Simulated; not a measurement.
# The substitutional impurity Sc_Mg in MgF2 (P4_2/mnm) at charge 0, part 2 of 2

Aim: the structure, spin and electronic states of Sc_Mg in MgF2 (P4_2/mnm) with charge 0. The model is a cell of 72 host atoms with 1 Mg taken out and 1 Sc put in.

Plane-wave PAW DFT, PBEsol; relaxation and single points of a defect supercell.

So far: Set-up; Relaxation, PBEsol.

### 2. Relaxation, PBEsol (continued)

Level of this step: plane-wave PAW DFT, PBEsol; relaxation of all atoms of a defect supercell; PAW set soft_1.

The steps of the relaxation:

| step | energy less that of the first step (eV) | largest force component (eV/Å) |
| --- | --- | --- |
| 1 | 0.0000 | 1.3721 |
| 2 | -0.7172 | 0.7576 |
| 3 | -1.2063 | 0.0538 |
| 4 | -1.2091 | 0.0044 |

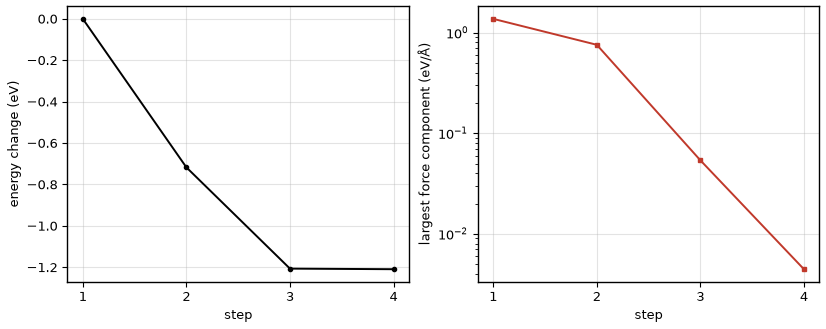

Energy and largest force along the relaxation.

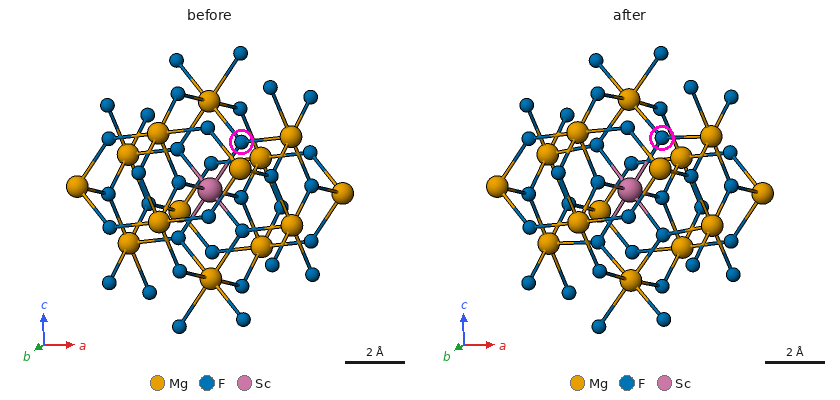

Before and after: the atoms that start within 5 Å of the centre. F54, which moves most, is ringed if it is among them.

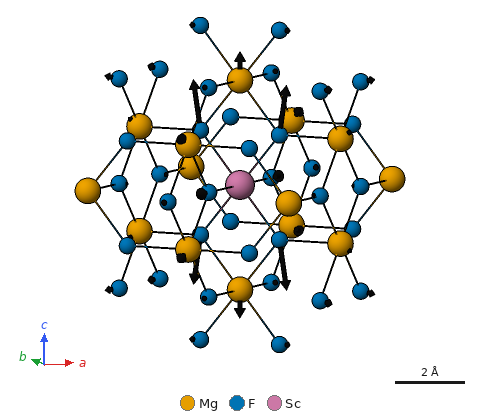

Displacements in the relaxation from the typed sites near the centre, exaggerated; the longest in the cell stands for 0.15 Å.

The atoms that moved most (Å, from the sites as typed, ahead of the random displacement):

| atom | dx | dy | dz | length |
| --- | --- | --- | --- | --- |
| F54 | 0.015 | -0.018 | 0.145 | 0.147 |
| F48 | 0.017 | -0.016 | -0.145 | 0.147 |
| F34 | -0.017 | 0.016 | 0.145 | 0.147 |
| F28 | -0.015 | 0.018 | -0.145 | 0.147 |
| F71 | 0.046 | 0.046 | 0.000 | 0.065 |
| F15 | -0.045 | -0.046 | 0.001 | 0.065 |
| Mg56 | 0.000 | 0.000 | 0.061 | 0.061 |
| Mg62 | 0.000 | 0.001 | -0.061 | 0.061 |

The largest force component ends at 0.0044 eV/Å, within the tolerance of 0.02 eV/Å. The energy fell by 1.21 eV, counted from the randomly displaced start.

Neighbours of Sc68 at the end:

| atom | distance (Å) |
| --- | --- |
| F71 | 2.056 |
| F15 | 2.056 |
| F48 | 2.130 |
| F28 | 2.130 |
| F34 | 2.130 |
| F54 | 2.130 |
| Mg62 | 3.125 |
| Mg56 | 3.125 |

### 3. Single point on the relaxed structure

Defect states can disperse in a cell of this size, so the energy is taken again at a 2×2×2 shifted mesh, on the relaxed structure. This run also reports how far each state near the gap is spread, and the spin density at the nuclei.

The sampling is now a 2×2×2 shifted mesh.

q0_M1.point/input.yaml

```yaml
crystal:
  checkpoint: "../q0_M1.relax.run"
  host: checkpoint
basis:
  ecutwfc: 420
  xc_grid: 2
hamiltonian:
  xc: pbesol
  pseudopotentials: { kind: paw, paw: { folder: soft_1 }, xc_functional: pbe }
kpoints:
  mp_grid: { grid: [2, 2, 2], shift: [0.5, 0.5, 0.5] }
magnetization:
  spin_polarized: true
  initial_magnetization: 1
  spin_locking: { lock_magnetization: hard }
scf:
  occupations: { method: fermi_dirac, width: 0.01 }
  max_iter: 100
output:
  forces: true
  eigenvalues: true
  charged_corrections:
    epsilon: [2.03, 2.03, 2.06]
    static_epsilon: [5.73, 5.73, 4.84]
    defect_position: [0.5, 0.5, 0.666667]
  eigenstates: { localisation: true }
  populations: true
  efg: {}
checkpoint:
  read: "../q0_M1.relax.run"
  write: "../q0_M1.point.run"
  compress: false
  write_wavefunctions: false
  write_every: 100000
```

Started as:

```console
> dft run input.yaml --threads 4 --pin off --max-ram 15073MiB --backend cpu --events-out ev --progress --plain --runs-dir out
```

Numbers of over 12 decimals in the logs are rounded to 6 here.

What it wrote:

```text
[...]
crystal.checkpoint: the structure is that of <dir>, a `relax` run, at its step 4: its result, under pbesol at a charge of 0 e; 72 atoms read, 1 with a starting moment; crystal.structure_sha256 for this input is
[...]
Crystal: 72 atoms, lattice volume = 791.292 Å³
Basis set: ecut = 420 eV, 15483 PW (Γ), exchange–correlation on 128×128×128 points (8 copies of the dense FFT grid, shifted against one another)
Bands: 361, of which v1, the nominal top of the filled ones, is band 289 counted from 1 (288 counted from 0)
Symmetry: 1 space group operations
[...]
k-points: 4 of 8 (time reversal used)
[...]
Stability of the state it starts from, as read at its close in the collinear treatment: not read negative (Ritz values of 1 − χ₀K, real part plus size of imaginary part, from 0.76 to 1.2, by its mixing steps under no symmetry); [...]
Starting moments: Σ|m| = 1 μB on 1 of 72 sites; this step starts from the density that it was given
[...]
iter 1 solved again at ethr=1.99e-7 eV; its pass at ethr=3.10e-3 eV (dr2=1.15e-3 eV) is discarded
[...]
SCF iter   7: F=-84628.812042 eV  HF=-84628.812042 eV  |F-HF|=1.51e-9  |Δ(HF+E_count)|=   2.24e-9  Δρ=4.37e-7 (↑4.37e-7 ↓3.42e-7)  dr2=2.39e-9  dr2_m=1.62e-10  M=1.000 μB ∫|m|=1.047 μB  ethr=1.04e-11  ⟨swp⟩=3.0  Hψ=6024  notcnv=0
SCF 1 converged in 7 iterations: F = -84628.812042 eV  dr2 = 2.39e-9
[...]
SCF converged after 7 iterations
[...]
Magnetization: 1.0000 μB (289.0000 up, 288.0000 down)
Absolute magnetization: 1.0439 μB (∫|ρ↑−ρ↓|, with the PAW one-centre terms)
[...]
Per-site moments (μB) at R_I (Å): [(0.000368083, 0.820513), (0.000336514, 0.816039), (0.00040356, 0.822422), [... 69 left out ...]
Free energy (F): -84628.812042 eV
[...]
Internal energy: -84628.812042 eV  (E = F + TS)
E sigma→0 (E₀):  -84628.812042 eV
Fermi energy:    9.689042 (↑ 9.709969, ↓ 6.049030) eV
[...]
--- Forces (eV/Å), atoms counted from 1 ---
  atom   1  Mg     0.00302493     0.00249653     0.00026972
  atom   2  Mg    -0.00124354    -0.00287347     0.00255986
  [... 12 atoms left out ...]
  atom  15  F     -0.00857500    -0.00747561    -0.00372622
  [... 12 atoms left out ...]
  atom  28  F     -0.00711684     0.00228936     0.00115836
  [... 4 atoms left out ...]
  atom  33  F     -0.00451996     0.00266104     0.00035747
  atom  34  F     -0.00397171     0.00573445    -0.00270973
  [... 13 atoms left out ...]
  atom  48  F      0.00426554    -0.00698419     0.00318966
  [... 5 atoms left out ...]
  atom  54  F      0.00656618    -0.00250075    -0.00257166
  [... 1 atom left out ...]
  atom  56  Mg     0.00026671    -0.00005601    -0.00737334
  [... 5 atoms left out ...]
  atom  62  Mg     0.00142478     0.00129143     0.00648786
  [... 5 atoms left out ...]
  atom  68  Sc    -0.00020029     0.00023114     0.00088094
  [... 2 atoms left out ...]
  atom  71  F      0.00846498     0.00751797     0.00243060
  [... 1 atom left out ...]
  max |Σ_I F_I| component: 6.68e-7 eV/Å
--- PAW observables at the nuclei: V_zz in 10²¹ V/m², potentials from the cell's mean, atoms counted from 1 ---
  [... 28 lines on atoms farther from the defect left out ...]
  atom  15  F  V_zz =    -4.329798   η = 0.0064   by run symmetry: allowed
            electrostatic potential = -735.269353 V   contact ρ = 3115.105193 e/Å³   contact ρ_s (e/Å³): all electrons +0.090096, valence +0.084885
  [... 24 lines on atoms farther from the defect left out ...]
  atom  28  F  V_zz =    -3.872229   η = 0.6106   by run symmetry: allowed
[...]
atom  33  F  V_zz =    -4.839888   η = 0.3311   by run symmetry: allowed
[...]
atom  34  F  V_zz =    -3.872315   η = 0.6109   by run symmetry: allowed
[...]
atom  48  F  V_zz =    -3.871154   η = 0.6105   by run symmetry: allowed
[...]
atom  54  F  V_zz =    -3.872629   η = 0.6103   by run symmetry: allowed
[...]
atom  56  Mg V_zz =    -0.458616   η = 0.6862   by run symmetry: allowed
[...]
atom  62  Mg V_zz =    -0.458644   η = 0.6845   by run symmetry: allowed
[...]
atom  68  Sc V_zz =    +2.416270   η = 0.7358   by run symmetry: allowed
[...]
atom  71  F  V_zz =    -4.330564   η = 0.0061   by run symmetry: allowed
[...]
--- Band table (eV; the first three rows and the last of 8) ---
[...]
[... further k-points left out ...]
--- Löwdin populations: 72 sites ---
  site symbol       q [e]    m [muB]
     0     Mg      8.3473     0.0030
     1     Mg      8.3465     0.0027
  [... 12 atoms left out ...]
    14      F      7.6447    -0.0029
  [... 12 atoms left out ...]
    27      F      7.6708     0.0057
  [... 4 atoms left out ...]
    32      F      7.7740     0.0027
    33      F      7.6708     0.0057
  [... 13 atoms left out ...]
    47      F      7.6708     0.0057
  [... 5 atoms left out ...]
    53      F      7.6708     0.0057
  [... 1 atom left out ...]
    55     Mg      8.3518     0.0115
  [... 5 atoms left out ...]
    61     Mg      8.3518     0.0115
  [... 5 atoms left out ...]
    67     Sc     10.0029     0.8194
  [... 2 atoms left out ...]
    70      F      7.6446    -0.0029
  [... 1 atom left out ...]
  spilling = 0.004195 (of n_electrons = 577.000000)
```

It took 3.1 min on 4 threads of Arm Neoverse V1, shared host; peak memory 5.4 GiB.

Reading the cycles: dr2 is the Hartree energy of the density residual (eV), the measure of convergence; HF is the Harris–Foulkes estimate of the energy, which meets the free energy F at convergence.

Under PBEsol at a 2×2×2 shifted mesh the largest force component on this structure is 0.01 eV/Å.

From eigenstates.tsv, first k-point; energies on the run's zero. The participation number counts the atoms that a state is spread over, of 72; bands count from 0.

| spin | band | energy (eV) | occupation | participation | largest share on | share |
| --- | --- | --- | --- | --- | --- | --- |
| down | 282 | 1.962 | 1.00 | 35.6 | F69 | 0.05 |
| down | 283 | 1.969 | 1.00 | 32.1 | F51 | 0.05 |
| down | 284 | 2.018 | 1.00 | 24.2 | F59 | 0.09 |
| down | 285 | 2.033 | 1.00 | 34.8 | F65 | 0.06 |
| down | 286 | 2.050 | 1.00 | 25.9 | F21 | 0.06 |
| down | 287 | 2.242 | 1.00 | 43.9 | F60 | 0.03 |
| down | 288 | 9.855 | 0.00 | 70.5 | F35 | 0.02 |
| down | 289 | 10.399 | 0.00 | 1.7 | Sc68 | 0.77 |
| down | 290 | 10.561 | 0.00 | 1.6 | Sc68 | 0.79 |
| down | 291 | 10.923 | 0.00 | 2.9 | Sc68 | 0.58 |
| down | 292 | 11.070 | 0.00 | 55.9 | F35 | 0.03 |
| up | 283 | 1.966 | 1.00 | 32.1 | F51 | 0.05 |
| up | 284 | 2.016 | 1.00 | 24.5 | F59 | 0.09 |
| up | 285 | 2.031 | 1.00 | 34.3 | F65 | 0.06 |
| up | 286 | 2.049 | 1.00 | 25.6 | F21 | 0.06 |
| up | 287 | 2.240 | 1.00 | 43.8 | F60 | 0.03 |
| up | 288 | 9.516 | 1.00 | 2.6 | Sc68 | 0.61 |
| up | 289 | 9.909 | 0.00 | 29.6 | Sc68 | 0.15 |
| up | 290 | 10.075 | 0.00 | 1.6 | Sc68 | 0.78 |
| up | 291 | 10.138 | 0.00 | 1.6 | Sc68 | 0.79 |
| up | 292 | 11.036 | 0.00 | 55.9 | F35 | 0.03 |
| up | 293 | 11.091 | 0.00 | 55.4 | F3 | 0.03 |

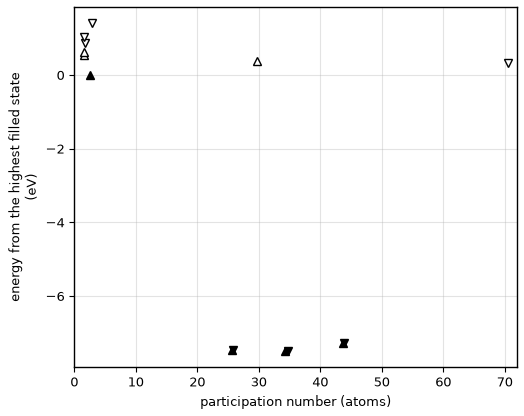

States next to the filling edge at the first k-point: energy against spread. Filled marks are occupied, open marks empty; triangles up and down are the spins.

Under PBEsol at the first k-point of a 2×2×2 shifted mesh, the highest filled state is spin up, spread over 3 of 72 atoms, and the lowest empty one, 0.34 eV above it, is spin down, spread over 70 of 72 atoms.

Löwdin populations of the atoms near the centre, and their excess over far atoms of the same element, which can also hold differences between inequivalent host sites (the log counts sites from 0):

| atom | distance from the centre (Å) | electrons | excess |
| --- | --- | --- | --- |
| Sc68 | 0.00 | 10.003 | - |
| F71 | 2.06 | 7.645 | -0.132 |
| F15 | 2.06 | 7.645 | -0.132 |
| F28 | 2.13 | 7.671 | -0.106 |
| F34 | 2.13 | 7.671 | -0.106 |
| F48 | 2.13 | 7.671 | -0.106 |
| F54 | 2.13 | 7.671 | -0.106 |
| Mg62 | 3.12 | 8.352 | 0.004 |

The largest moments in the atoms' spheres: Sc68 0.45, F48 0.01, F54 0.01, F34 0.01, F28 0.01, F71 0.00 μB.

Contact couplings A = (2/3) μ0 ge μB gN μN ρs / (2S h), for each element's most abundant magnetic isotope:

| atom | isotope | distance from the centre (Å) | contact spin density (e/Å³) | A (MHz) |
| --- | --- | --- | --- | --- |
| F51 | 19F | 3.52 | 0.221 | 137.8 |
| F35 | 19F | 3.51 | 0.220 | 137.4 |
| F53 | 19F | 3.52 | 0.220 | 137.4 |
| F33 | 19F | 3.51 | 0.220 | 136.9 |
| F48 | 19F | 2.13 | 0.140 | 87.1 |
| F34 | 19F | 2.13 | 0.140 | 87.1 |
| F54 | 19F | 2.13 | 0.140 | 87.1 |
| F28 | 19F | 2.13 | 0.140 | 87.1 |
| Sc68 | 45Sc | 0.00 | 0.395 | 63.6 |
| F42 | 19F | 4.78 | 0.0950 | 59.2 |

### 4. Outcome

```
charge                                                                 : 0
total moment                                                           : 1.00 μB, locked in the input
energy gained in the first finished relaxation of this state as set up : 1.21 eV, from the randomly displaced start
largest displacement from the ideal sites                              : 0.15 Å
neighbours of Sc68                                                     : F 2.06, F 2.06, F 2.13, F 2.13, F 2.13, F 2.13 Å
move of Sc68 off its site                                              : 0.00 Å
highest filled state at the first k-point                              : spin up, spread over 3 of 72 atoms
lowest empty state at the first k-point                                : 0.34 eV above it, spin down, spread over 70 of 72 atoms
```

In words: At charge 0 the cell relaxes by 1.21 eV from its start (a figure that depends in part on that start) in its first finished relaxation; after the last one (PBEsol) atoms stand up to 0.15 Å from the ideal sites; at the first k-point the highest filled state is spread over 3 of 72 atoms and the lowest empty one lies 0.34 eV above it. place-levels (PBEsol) holds charge 0 at 1 μB, and puts (+1/0) at 6.26 eV and (0/−1) at 6.89 eV (with band filling) above the valence top, with a gap of 6.89 eV. The energy fell by 1.209 eV from the randomly displaced start; against the sites as typed, F54 ends farthest off, by 0.15 Å. Limits: PBEsol makes the gap too small and tends to spread out bound carriers.

[Logs are printed without paths, hosts, clocks, repeated set-up lines and the standing remarks that a program may print on its own settings, such as how far it seeks lower states.]

[Hosts, paths, dates, database ids (printed as entryN), source tags and the programs' standing remarks are cut or masked in the printed files.]

[A defect's name tells the site on which it was built; relaxed atoms can leave that site.]

[For some hosts the program warned that the k-mesh of the response run may be too coarse for force constants and the static dielectric constant; such warnings are not shown here.]
